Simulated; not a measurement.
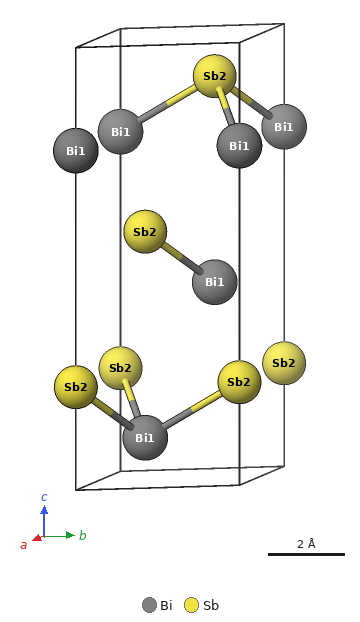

The structure (ball-and-stick view of the cell 3 times as large as that of the calculation, set on its symmetry axes, seen slightly off an axis; atoms are numbered from 1 in the order of the input). An atom can appear more than once, as a periodic image. Near neighbours in the periodic cell (some may lie outside the picture): Bi has 3 Sb at 3.02 Å; Sb has 3 Bi at 3.02 Å.

# Single-point calculation of BiSb

The run: single-point calculation of BiSb (R3m, 2 atoms in the cell). Method and program: DFT, PBE, plane waves, PAW, no spin polarisation.

The structure derives from a Materials Project entry. Figures and captions count atoms from 1; the log counts them from 0 in places.

### What the program printed
```
Engine: dft, aarch64-unknown-linux-gnu
Pseudopotentials: kind: paw
Pseudopotential: Bi, paw, valence charge 15, recommended cutoff 420 eV (normal), Bi.paw
Pseudopotential: Sb, paw, valence charge 15, recommended cutoff 420 eV (normal), Sb.paw
Functional definition: PBE
  parameter kappa = 0.804
  parameter beta = 0.06672455060314922
  exchange = pbe_x(kappa = kappa, mu = beta*pi^2/3)
  correlation = pbe_c(beta = beta)
Crystal: 2 atoms, lattice volume = 68.251 Å³
Basis set: ecut = 420 eV, 1321 PW (Γ), exchange–correlation on 160×160×160 points (64 copies of the dense FFT grid, shifted against one another)
Bands: 19, of which v1, the nominal top of the filled ones, is band 15 counted from 1 (14 counted from 0)
Symmetry: 6 space group operations
Space group: R3m (ITA 160), of the structure as read, at distance tolerance 4.1e-5 Å
k-points: 32 of 216 (time reversal used)
Non-local potential: Bi, projectors of the file, l = 0: 2, l = 1: 2, l = 2: 2, l = 3: 2
Non-local potential: Sb, projectors of the file, l = 0: 2, l = 1: 2, l = 2: 2, l = 3: 2
PAW form: soft (Blöchl's): semilocal exchange-correlation on the pseudo side does not see the compensation charge
PAW one-centre angular grid: Bi, 590 points (default); XC on 64 Gauss nodes
PAW one-centre angular grid: Sb, 590 points (default); XC on 64 Gauss nodes
Initial density: superposition of atomic densities (neutral atoms: chi_scale 0, normalization atom), corrected by the library's trained network
Initial wavefunctions: pseudopotential atomic-orbital guess
Functional: x = pbe(κ = 0.804, μ = 0.2195149727645171), c = pbe(β = 0.06672455060314922)
SCF iter   1: F=—  HF=-18881.077432 eV  |F-HF|=—  |Δ(HF+E_count)|=         —  Δρ=1.23e-3  dr2=1.28e-3  ethr=1.77e-3  ⟨swp⟩=6.4  Hψ=3169  notcnv=0
preconditioner: auto → none  [insulator: Δε(μ)=0.136 eV  Ē_g=8.610 eV  σ=0.050 eV  W_gap=0.94  n_scr=14 (ndim 8)  ℏωp=14.2 eV  f_vac=0.005  D(μ)=0.14/eV (n_scr^D=0)  ε∞_Penn≈3.7]
SCF iter   2: F=—  HF=-18881.075560 eV  |F-HF|=—  |Δ(HF+E_count)|=   1.87e-3  Δρ=6.33e-4  dr2=2.62e-4  ethr=4.26e-6  ⟨swp⟩=2.5  Hψ=1397  notcnv=0
SCF iter   3: F=—  HF=-18881.075594 eV  |F-HF|=—  |Δ(HF+E_count)|=   3.42e-5  Δρ=2.62e-4  dr2=3.84e-5  ethr=8.72e-7  ⟨swp⟩=2.2  Hψ=947  notcnv=0
SCF iter   4: F=—  HF=-18881.075607 eV  |F-HF|=—  |Δ(HF+E_count)|=   1.28e-5  Δρ=6.59e-5  dr2=2.07e-6  ethr=1.28e-7  ⟨swp⟩=2.9  Hψ=1067  notcnv=0
SCF iter   5: F=—  HF=-18881.075607 eV  |F-HF|=—  |Δ(HF+E_count)|=   5.24e-7  Δρ=2.05e-5  dr2=3.50e-7  ethr=6.91e-9  ⟨swp⟩=2.0  Hψ=1088  notcnv=0
SCF iter   6: F=-18881.075608 eV  HF=-18881.075608 eV  |F-HF|=7.01e-9  |Δ(HF+E_count)|=   5.72e-8  Δρ=3.99e-6  dr2=8.51e-9  ethr=3.33e-10  ⟨swp⟩=5.0  Hψ=2337  notcnv=0
SCF 1 converged in 6 iterations: F = -18881.075608 eV  dr2 = 8.51e-9
  greatest PAW one-centre occupation: 0.996 electrons in one spin orbital (limit 2), on the Sb atom at site 1 (counted from 0), in its partial waves of l = 2
```

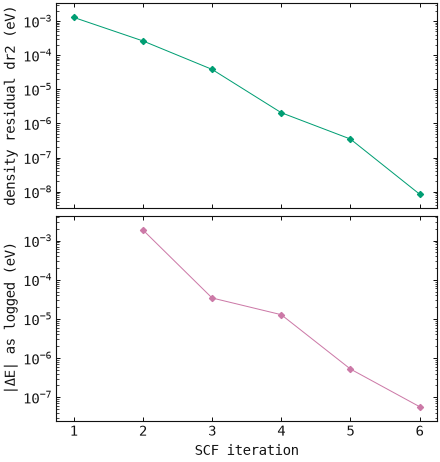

Convergence of the self-consistent field: density residual dr2 and size of the energy change against the SCF iteration. The residual falls at every step.

```
SCF converged after 6 iterations
Free energy (F): -18881.075608 eV
Harris-Foulkes:  -18881.075608 eV  (|F-HF|=7.01e-9)
Internal energy: -18881.075436 eV  (E = F + TS)
E sigma→0 (E₀):  -18881.075522 eV
Entropy (-TS):   -0.000172 eV (-0.086 meV/atom)
Fermi energy:    9.135821 eV
--- Per-component energies (eV) ---
  E_band       = -294.637116
  E_kinetic    = 508.410379
  E_local      = -3230.484073  (includes V_loc(G=0)·N_el)
  E_nonlocal   = 922.023391
  E_hartree    = 1262.925255
  E_xc         = -289.320096
  E_vxc        = -239.920693  (∫ρ·V_xc dr)
  E_paw        = -15238.475526  (= ΣΔE_a)
  E_vpaw       = -780.516506  (= ΣTr[D̂ρ^β])
  E_aug_tail   = -0.000076  (compensation charges beyond the density's cutoff)
  E_ewald      = -2816.154690
  E_smearing   = -0.000172  (= −TS)
  E_closure    = -0.000000  (closes the sum)
  Σ components = -18881.075608   (vs F -18881.075608, Δ=0.00e0)
--- Forces (eV/Å), atoms counted from 1 ---
  atom   1  Bi     0.00000000    -0.00000000    -0.00011046
  atom   2  Sb    -0.00000000     0.00000000     0.00010466
  max |Σ_I F_I| component: 5.81e-6 eV/Å
--- Stress (GPa, compression-positive) ---
        0.479773      -0.000000      -0.000000
       -0.000000       0.479773      -0.000000
       -0.000000       0.000000       0.491585
  P = ⅓ Tr σ = 0.4837 GPa (4.837 kbar)
```

The run was set up as follows.

### Input file
```yaml
crystal:
  lattice:
    - [2.238450082933, 1.292369757949, 3.932096829598]
    - [-2.238450082933, 1.292369757949, 3.932096829598]
    - [-4.022705686667e-18, -2.584739515897, 3.932096829598]
  atoms:
    - { symbol: Bi, position: [0.2327755759276, 0.2327755759276, 0.2327755759276] }
    - { symbol: Sb, position: [0.7672230740724, 0.7672230740724, 0.7672230740724] }
basis:
  ecutwfc: 420
  ecutrho_ratio: 6
  xc_grid: 4
kpoints:
  mp_grid: { grid: [6, 6, 6] }
hamiltonian:
  xc: pbe
scf:
  occupations: { method: gaussian, width: 0.05 }
output:
  forces: true
  stress: true
```

Command:
```bash
dft run input.yaml --threads 4 --pin off --max-ram 8192MiB --backend cpu --events-out ev --progress --plain --runs-dir out
```

### Key numbers

```tsv
quantity	value
outcome	converged
space group (tolerance 0.01 Å)	R3m (160)
electrons treated	30
free energy	−18881.0756 eV
Fermi energy	9.136 eV
pressure	0.48 GPa
largest force (length of the vector)	under 0.001 eV/Å
hardware	4 threads of Arm Neoverse V1, 24 GiB of memory available, shared host
wall time	1.4 s (CPU time 5.2 s)
peak memory	0.56 GiB
```

Settings chosen away from the usual ones: basis.ecutrho_ratio = 6, basis.xc_grid = 4. Spin–orbit coupling is left out, which matters for Bi.
